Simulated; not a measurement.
# Single-point calculation, with input and output: WS2 (charge +0.2)

System: WS2 (R3m, 3 atoms in the cell, total charge +0.2).
Method: DFT PBE, scalar-relativistic, plane waves, PAW, no spin polarisation.

The structure derives from an entry of the Crystallography Open Database. Figures and captions count atoms from 1; the log counts them from 0 in places.

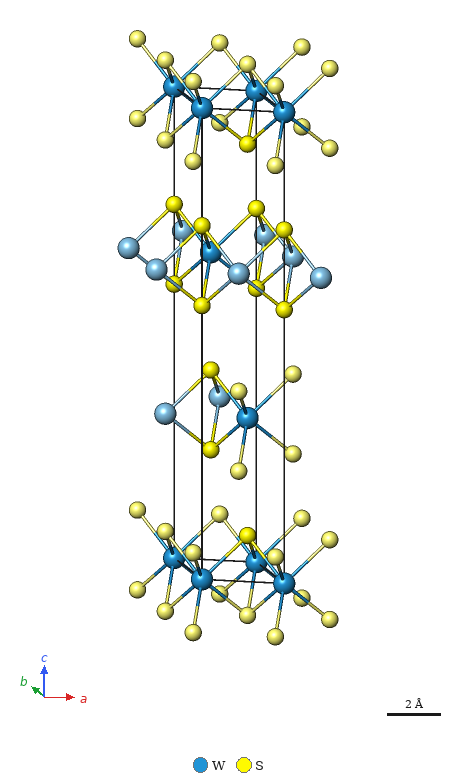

Fig. 1: The input geometry (ball-and-stick view of the cell 3 times as large as that of the calculation, set on its symmetry axes, seen slightly off an axis; neighbours outside the cell are drawn fainter). Near neighbours in the crystal (not all of them lie inside the picture): W has 6 S at 2.39 to 2.42 Å; S has 3 W at 2.39 to 2.42 Å.

Input file:
```yaml
crystal:
  lattice:
    - [-1.579, 2.7349082252, 0.0]
    - [-3.158, 0.0, 0.0]
    - [-1.579, 0.9116360751, 6.1633333333]
  atoms:
    - { symbol: W, position: [0.0, 0.0, 0.0] }
    - { symbol: S, position: [0.7503, 0.7503, 0.7491] }
    - { symbol: S, position: [0.581, 0.581, 0.257] }
total_charge: 0.2
basis:
  ecutwfc: 500
  fft_grid_basis: typed
kpoints:
  mp_grid: { grid: [12, 12, 10] }
hamiltonian:
  xc: pbe
  pseudopotentials: { kind: paw }
scf:
  occupations: { method: gaussian, width: 0.05 }
output:
  forces: true
  stress: true
  eigenvalues: true
  bader: true
  write_density: true
  volumetric_format: npy
```

Machine: 2 threads of AMD EPYC (Zen 5), 64 GiB of memory available, shared host.

Command:
```bash
dft run input.yaml --threads 2 --pin off --max-ram 4096MiB --backend cpu --events-out ev --progress --plain --runs-dir out
```

Log:
```
Warning: crystal.symmetry: narrowed to the stabiliser of the k-point mesh — unitary ops 6 → 2; excluded 4 operations that carry a point of the 12×12×10 mesh (shift [0, 0, 0]) off the mesh (the run samples exactly the mesh kpoints.mp_grid names, as under crystal.symmetry.detect: false, and its converged state has the mesh's symmetry, not the crystal's; ε∞, the Born charges and the force constants of a linear response (`dielectric:` by the response, `phonons.method: dfpt`) are averaged over those of the crystal's operations that the state keeps within a tolerance, where `mesh_tensors`, `unaveraged_element` or `gamma_mean_max_change_ev_ang2` stands beside them; a row that `dielectric.field_direction` solves alone is averaged likewise, with nothing beside; a Γ-centred mesh of equal divisions is mapped onto itself by every operation and keeps the whole group, as does a half-shifted one under kpoints.further_shifts: images)
Engine: dft, x86_64-unknown-linux-gnu
Pseudopotentials: kind: paw
Pseudopotential: W, paw, valence charge 14, recommended cutoff 420 eV (normal), W.paw
Pseudopotential: S, paw, valence charge 6, recommended cutoff 420 eV (normal), S.paw
Functional definition: PBE
  parameter kappa = 0.804
  parameter beta = 0.06672455060314922
  exchange = pbe_x(kappa = kappa, mu = beta*pi^2/3)
  correlation = pbe_c(beta = beta)
Crystal: 3 atoms, lattice volume = 53.232 Å³
Basis set: ecut = 500 eV, 1349 PW (Γ), exchange–correlation on 48×48×96 points (8 copies of the dense FFT grid, shifted against one another)
Bands: 17, of which v1, the nominal top of the filled ones, is band 13 counted from 1 (12 counted from 0)
Symmetry: 2 space group operations
k-points: 398 of 1440 (time reversal used)
Non-local potential: W, projectors of the file, l = 0: 3, l = 1: 2, l = 2: 2, l = 3: 1
Non-local potential: S, projectors of the file, l = 0: 2, l = 1: 2, l = 2: 2
PAW form: soft (Blöchl's): semilocal exchange-correlation on the pseudo side does not see the compensation charge
PAW one-centre angular grid: W, 590 points (default); XC on 64 Gauss nodes
PAW one-centre angular grid: S, 110 points (default); XC on 64 Gauss nodes
Initial density: superposition of atomic densities (neutral atoms scaled as one to the charged cell's electrons: chi_scale 0, normalization atom), corrected by the library's trained network
Initial wavefunctions: pseudopotential atomic-orbital guess
Functional: x = pbe(κ = 0.804, μ = 0.2195149727645171), c = pbe(β = 0.06672455060314922)
SCF iter   1: F=—  HF=-12193.744398 eV  |F-HF|=—  |Δ(HF+E_count)|=         —  Δρ=2.35e-2  dr2=9.82e-1  ethr=1.77e-3  ⟨swp⟩=6.0  Hψ=40083  notcnv=0
preconditioner: auto → LDOS  [metal: Δε(μ)=0.016 eV  Ē_g=8.628 eV  σ=0.050 eV  W_gap=0.18  n_scr=16 (ndim 8)  ℏωp=21.5 eV  f_vac=0.015  D(μ)=0.92/eV (n_scr^D=2)  β→1.0]
SCF iter   2: F=—  HF=-12193.711102 eV  |F-HF|=—  |Δ(HF+E_count)|=   3.33e-2  Δρ=2.12e-2  dr2=7.60e-1  ethr=1.77e-3  ⟨swp⟩=4.0  Hψ=17722  notcnv=0  defer=18
SCF iter   3: F=—  HF=-12193.592708 eV  |F-HF|=—  |Δ(HF+E_count)|=   1.18e-1  Δρ=1.86e-3  dr2=1.37e-3  ethr=1.77e-3  ⟨swp⟩=2.8  Hψ=10992  notcnv=0  defer=18
SCF iter   4: F=—  HF=-12193.592963 eV  |F-HF|=—  |Δ(HF+E_count)|=   2.55e-4  Δρ=6.71e-4  dr2=2.88e-4  ethr=5.30e-6  ⟨swp⟩=2.4  Hψ=14946  notcnv=0  defer=16
SCF iter   5: F=—  HF=-12193.592892 eV  |F-HF|=—  |Δ(HF+E_count)|=   7.04e-5  Δρ=1.56e-4  dr2=8.75e-6  ethr=1.12e-6  ⟨swp⟩=2.0  Hψ=9792  notcnv=0  defer=16
SCF iter   6: F=—  HF=-12193.592911 eV  |F-HF|=—  |Δ(HF+E_count)|=   1.83e-5  Δρ=3.42e-5  dr2=4.72e-7  ethr=3.39e-8  ⟨swp⟩=2.2  Hψ=11377  notcnv=0  defer=16
SCF iter   7: F=-12193.592911 eV  HF=-12193.592911 eV  |F-HF|=2.30e-8  |Δ(HF+E_count)|=   1.38e-7  Δρ=7.78e-6  dr2=4.30e-8  ethr=3.88e-10  ⟨swp⟩=7.3  Hψ=35081  notcnv=0
SCF 1 converged in 7 iterations: F = -12193.592911 eV  dr2 = 4.30e-8
  greatest PAW one-centre occupation: 1.000 electrons in one spin orbital (limit 2), on the W atom at site 0 (counted from 0), in its partial waves of l = 0
```

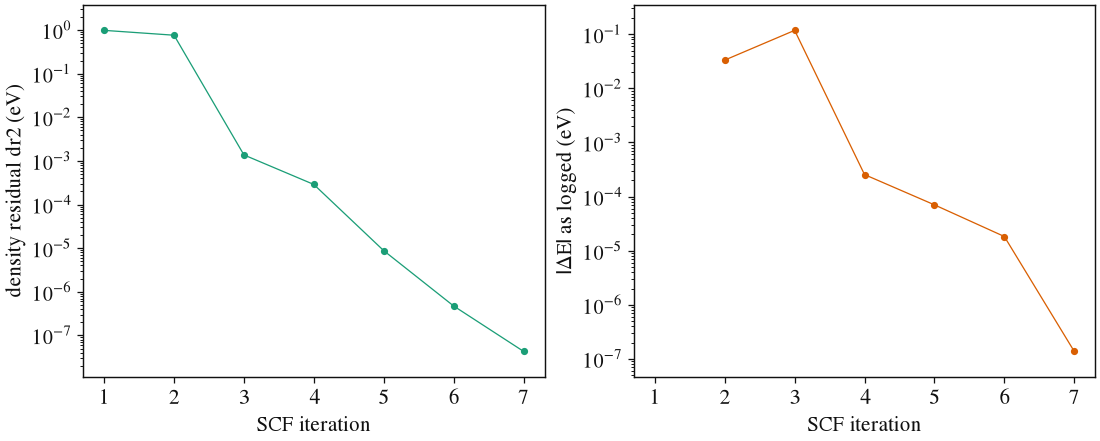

Fig. 2: Convergence of the self-consistent field: density residual dr2 and size of the energy change against the SCF iteration. The residual falls at every step.

```
SCF converged after 7 iterations
Free energy (F): -12193.592911 eV
Harris-Foulkes:  -12193.592911 eV  (|F-HF|=2.30e-8)
Internal energy: -12193.591753 eV  (E = F + TS)
E sigma→0 (E₀):  -12193.592332 eV
Entropy (-TS):   -0.001157 eV (-0.386 meV/atom)
Fermi energy:    10.841825 eV
--- Per-component energies (eV) ---
  E_band       = -190.320556
  E_kinetic    = 663.089519
  E_local      = -1754.606994  (includes V_loc(G=0)·N_el)
  E_nonlocal   = 56.783948
  E_hartree    = 695.863811
  E_xc         = -460.200532
  E_vxc        = -412.519199  (∫ρ·V_xc dr)
  E_paw        = -9762.842001  (= ΣΔE_a)
  E_vpaw       = -134.795761  (= ΣTr[D̂ρ^β])
  E_aug_tail   = -0.000048  (compensation charges beyond the density's cutoff)
  E_ewald      = -1631.679458
  E_smearing   = -0.001157  (= −TS)
  E_closure    = -0.000000  (closes the sum)
  E_deformation_potential = 3.565733  (in the stress; not in F)
  Σ components = -12193.592911   (vs F -12193.592911, Δ=0.00e0)
--- Forces (eV/Å), atoms counted from 1 ---
  atom   1  W      0.00027005    -0.00015591     0.54977447
  atom   2  S      0.00069482    -0.00040115    -0.35351020
  atom   3  S     -0.00096724     0.00055844    -0.19618579
  max |Σ_I F_I| component: 7.85e-5 eV/Å
--- Stress (GPa, compression-positive) ---
        6.317455      -0.001075      -0.012061
       -0.001075       6.316214       0.006963
       -0.012061       0.006963       3.121314
  P = ⅓ Tr σ = 5.2517 GPa (52.517 kbar)
--- Band table (eV; the first three rows and the last of 398) ---
  k-point 0: bands = ["-62.9797", "-27.2864", "-27.0802", "-27.0802", "-3.9263", "-1.9356", "4.1045", "8.1636", "8.1636", "9.4064", "9.4064", "10.1731", "10.5155", "13.9063", "13.9063", "14.2503", "14.2503"]
  k-point 1: bands = ["-62.9797", "-27.2864", "-27.0802", "-27.0802", "-3.9089", "-1.9733", "4.1825", "8.1622", "8.1622", "9.4094", "9.4094", "9.7454", "10.8626", "13.9136", "13.9136", "14.2386", "14.2386"]
  k-point 2: bands = ["-62.9797", "-27.2864", "-27.0802", "-27.0802", "-3.8608", "-2.0733", "4.3982", "8.1583", "8.1583", "9.1510", "9.4172", "9.4172", "11.2326", "13.9342", "13.9342", "14.2068", "14.2068"]
  k-point 397: bands = ["-62.9611", "-27.4394", "-27.2193", "-27.1650", "-1.6785", "-1.3244", "4.4034", "5.8807", "6.4321", "7.5490", "9.1679", "9.9156", "10.0029", "13.9742", "14.2991", "15.3524", "15.5847"]
--- Bader charges: 3 sites ---
  site symbol  charge [e]  shift [e]
     0      W      1.4539     0.0050
     1      S     -0.6325     0.0026
     2      S     -0.6214     0.0024
  estimated error of the sums over rays = 4.5e-4 e
```

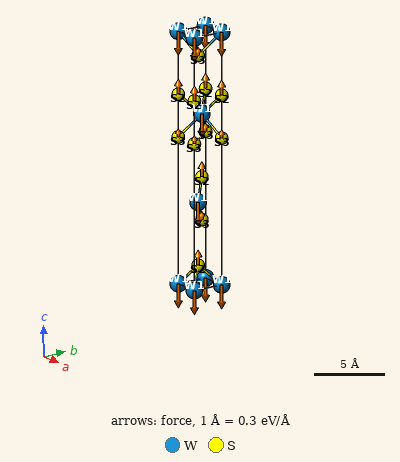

Fig. 3: Forces on the atoms as orange arrows (ball-and-stick view of the cell 3 times as large as that of the calculation, set on its symmetry axes, seen slightly off an axis; atoms are numbered from 1 in the order of the input). The largest act on W1 (0.55 eV/Å); S2 (0.35 eV/Å); S3 (0.20 eV/Å). The geometry is not a stationary point of this energy.

Results in brief:

```csv
quantity,value
outcome,converged
space group (tolerance 0.01 Å),R3m (160)
electrons treated,25.800
free energy,−12193.5929 eV
Fermi energy,10.842 eV
gap on the k-point mesh,none (metallic)
pressure,5.25 GPa
largest force (length of the vector),0.550 eV/Å
wall time,15 s (CPU time 29 s)
peak memory,0.78 GiB
```

The program warns: the k-point mesh lowers the symmetry that the run can use. Spin–orbit coupling is left out, which matters for W.
